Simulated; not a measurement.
## Single-point calculation of C3H3F

C3H3F, SMILES C=C=CF, computed with RKS B3LYP-D4/def2-TZVPP.

The geometry is a minimum found at another level. The geometry comes from this level: PBE0-D4/def2-TZVP.

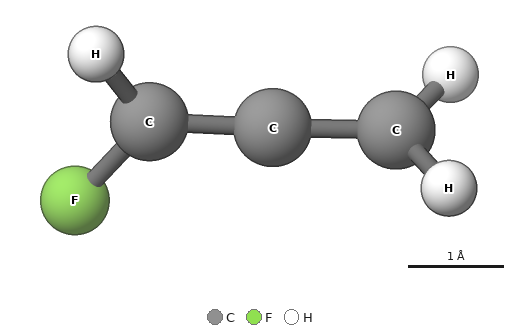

The input geometry (ball-and-stick view, seen at a tilt). Bond lengths as drawn: C–C 1.30 Å, C–F 1.34 Å and C–H 1.08 to 1.09 Å.

The input
```yaml
crystal:
  periodic: [false, false, false]
  atoms:
    - {symbol: C, position_ang: [-0.892433, 0.984459, 0.017671]}
    - {symbol: C, position_ang: [-0.017463, 0.024562, 0.007588]}
    - {symbol: C, position_ang: [0.872471, -0.921423, 0.039246]}
    - {symbol: F, position_ang: [1.021368, -1.807670, -0.959276]}
    - {symbol: H, position_ang: [-1.887862, 0.838260, 0.427377]}
    - {symbol: H, position_ang: [-0.661248, 1.964857, -0.389120]}
    - {symbol: H, position_ang: [1.565177, -1.083054, 0.856524]}
basis:
  gaussian: {orbitals: def2-TZVPP}
hamiltonian: {xc: {name: B3LYP}, dispersion: d4}
```

Command:
```bash
dft run in.yaml --threads 2 --pin off --events-out ev --progress --plain --max-ram 4352MiB
```

The program's output
```
Functional definition: B3LYP
  name "B3LYP"
  cite "Stephens, Devlin, Chabalowski & Frisch, J. Phys. Chem. 98, 11623 (1994) doi:10.1021/j100096a001"
  cite "Becke, Phys. Rev. A 38, 3098 (1988) doi:10.1103/PhysRevA.38.3098"
  cite "Lee, Yang & Parr, Phys. Rev. B 37, 785 (1988) doi:10.1103/PhysRevB.37.785"
  cite "Vosko, Wilk & Nusair, Can. J. Phys. 58, 1200 (1980) doi:10.1139/p80-159"
  parameter a0 = 0.2
  parameter ax = 0.72
  parameter ac = 0.81
  exchange = (1 - a0 - ax)*slater_x + ax*b88_x + a0*exact_x
  correlation = (1 - ac)*vwn_rpa_c + ac*lyp_c
873 factors; their error is unknown
mean field evaluation 1: about -5871.4944 eV, gradient 4.9e1 eV
mean field evaluation 2: about -5869.5581 eV, gradient 5.4e1 eV
mean field evaluation 4: about -5877.1025 eV, gradient 3.5e0 eV
mean field evaluation 8: about -5877.1319 eV, gradient 4.6e-1 eV
mean field -5877.13216235 eV, -215.9806233033 hartree, gradient 8.3e-5 eV, S^2 0.000000; 0 other end points of the search recorded, 0 dependent functions left out
reference -5877.13238363 eV, -215.9806314352 hartree; 15, 15 occupied and 151, 151 virtual orbitals, 873 factors
Total energy: -5877.27796689 eV, -215.9859815210 hartree
```

Key numbers

```json
{"quantity": "outcome", "value": "converged"}
{"quantity": "total energy", "value": "−5877.2780 eV"}
{"quantity": "mean-field energy", "value": "−5877.1324 eV"}
{"quantity": "dispersion energy", "value": "−0.1456 eV"}
{"quantity": "SCF solution under orbital rotations", "value": "stable"}
{"quantity": "hardware", "value": "2 threads of Arm Neoverse V2, 23 GiB of memory available, shared host"}
{"quantity": "wall time", "value": "1.4 s (CPU time 2.5 s)"}
{"quantity": "peak memory", "value": "0.26 GiB"}
```
